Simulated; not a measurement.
## Run report: Ac⁴⁺, atomic calculation

System: Ac⁴⁺ (Z = 89, 85 electrons) in the configuration [Xe] 4f14 5d10 6s2 6p5 (high spin).
Method: scalar-relativistic Kohn-Sham, MS2 meta-GGA, spin-polarised, spherical densities, finite nucleus (the in-house radial solver).

### Input
```
Z 89
configuration [Hg] 6p5
relativity scalar-relativistic
functional ms2,regtpss
spin polarised
nucleus finite rms 5.6697 fm
c 137.035999084
```

Energies in input and log are in hartree, lengths in bohr (the nuclear radius in fm).

Launched within a batch (the task file carries these settings):
```bash
python <driver script> task.json out
```

### Output
```
1s      1   1.0000       -3935.53443946
2s      1   1.0000        -728.09425999
2p      1   3.0000        -611.67821839
3s      1   1.0000        -182.75282648
3p      1   3.0000        -150.07030809
3d      1   5.0000        -120.21576173
4s      1   1.0000         -46.52724873
4p      1   3.0000         -35.81459406
4d      1   5.0000         -24.50533784
4f      1   7.0000         -12.37309766
5s      1   1.0000         -10.97396390
5p      1   3.0000          -7.76108873
5d      1   5.0000          -4.24141014
6s      1   1.0000          -2.75065189
6p      1   3.0000          -1.95908154
1s      2   1.0000       -3935.53297305
2s      2   1.0000        -728.09381797
2p      2   3.0000        -611.67716888
3s      2   1.0000        -182.75166452
3p      2   3.0000        -150.06905741
3d      2   5.0000        -120.21459293
4s      2   1.0000         -46.52600574
4p      2   3.0000         -35.81342283
4d      2   5.0000         -24.50379613
4f      2   7.0000         -12.37108242
5s      2   1.0000         -10.97208591
5p      2   3.0000          -7.76024743
5d      2   5.0000          -4.23781073
6s      2   1.0000          -2.70859835
6p      2   2.0000          -1.91606324
Etot -25687.988623212666
Ekin 29790.07646377886
Encl -64557.906000169
Eh 9521.835633305858
Exc -441.99472012838123
err 3.561241375757145e-06
it 11
```

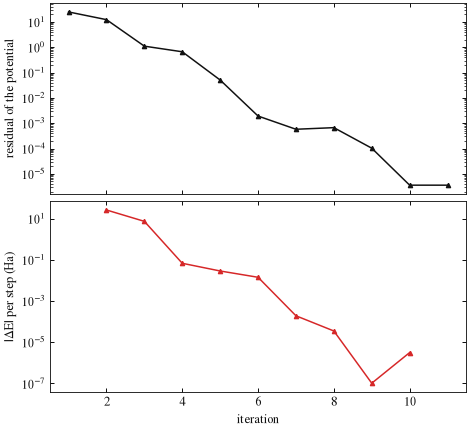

Figure 1. Convergence: residual of the potential and change of the energy from step to step (the smallest changes aren't drawn) against the iteration. The residual falls almost steadily, with no more than small rises or pauses. It goes from 25 to 3.6×10⁻⁶ in 11 steps.

### Slater integrals of the outer shells (hartree)

| integral | value |
| --- | --- |
| F0(6p,6p) | 0.4820 |
| F2(6p,6p) | 0.2672 |
| F0(6p,6s) | 0.5177 |
| G1(6p,6s) | 0.3328 |
| F0(6p,5d) | 0.5818 |
| F2(6p,5d) | 0.2008 |
| G1(6p,5d) | 0.0635 |
| G3(6p,5d) | 0.0599 |
| F0(6s,6s) | 0.5680 |
| F0(6s,5d) | 0.6665 |
| G2(6s,5d) | 0.1196 |
| F0(5d,5d) | 0.9388 |
| F2(5d,5d) | 0.4984 |
| F4(5d,5d) | 0.3386 |

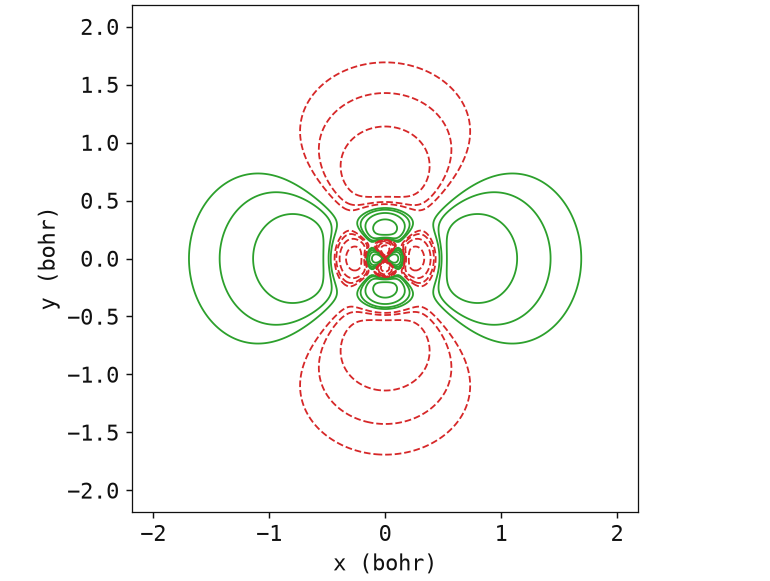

Figure 2. One occupied orbital of down spin is shown. In the xy plane through the nucleus, contours of ψ are drawn, solid for positive and dashed for negative values, each about twice the one before. The radial function comes from the spherical calculation and is multiplied by a real spherical harmonic; the overall sign is chosen so that the largest lobe of P(r) is positive; at the scalar-relativistic level it is the large component. It is 5d(x²−y²) of down spin. It has two nodal planes at 45° to x and y and 2 radial nodes, at r = 0.163 and 0.452 bohr. The outermost maximum of P² lies at 0.854 bohr, ⟨r⟩ = 0.956 bohr, 90 % of the charge lies within 1.40 bohr, and the eigenvalue is −115.3 eV, with 5 electrons in the shell for this spin.

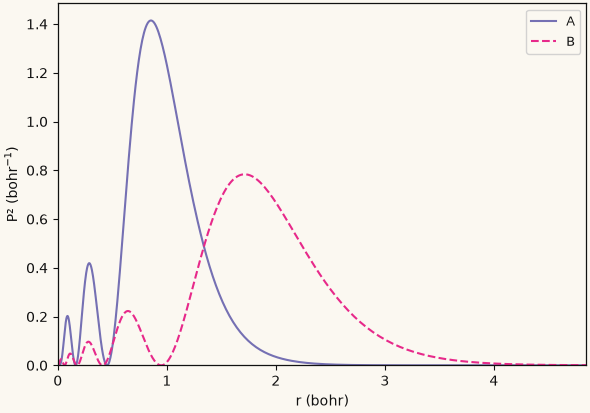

Figure 3. The radial probability densities P² of 5d up and 6p up. A is 5d up; B is 6p up. 5d up: outer maximum at 0.854 bohr, ⟨r⟩ = 0.958 bohr, 2 nodes, eigenvalue −115.4 eV; 6p up: outer maximum at 1.71 bohr, ⟨r⟩ = 1.87 bohr, 4 nodes, eigenvalue −53.3 eV. The innermost lobes are too small to be seen at this scale.

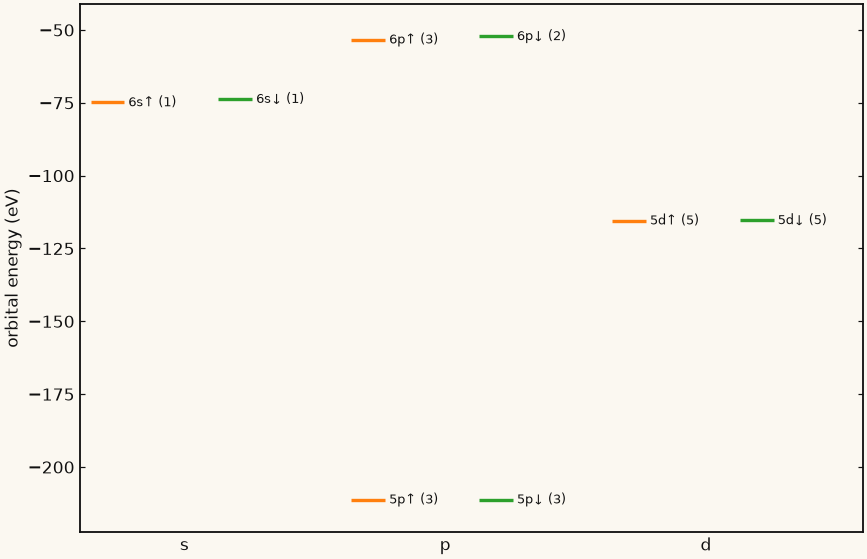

Figure 4. The outer levels are drawn by angular momentum (occupations in brackets, up spins at the left of each column and down spins at the right). The highest occupied level is 6p down at −52.1 eV. The highest 4 occupied levels, from the top down, are 6p down (−52.1 eV), 6p up (−53.3 eV), 6s down (−73.7 eV), 6s up (−74.8 eV). The largest exchange splitting (down less up) among the shells drawn in both spins is that of 6p, 1.17 eV.

### Summary

- outcome: converged
- total energy: −25687.9886 hartree
- kinetic energy: 29790.0765 hartree
- electron–nucleus energy: −64557.9060 hartree
- Hartree energy: 9521.8356 hartree
- exchange–correlation energy: −441.994720 hartree
- radius at density 0.001 e/bohr³: 3.52 bohr
- SCF iterations: 11
- hardware: 1 thread of Arm Neoverse V2, 23 GiB of memory available, shared host

Timing: the run behind this took 0.24 s (wall time) on one thread of Arm Neoverse V2. The machine was shared with other jobs, which can slow a run.
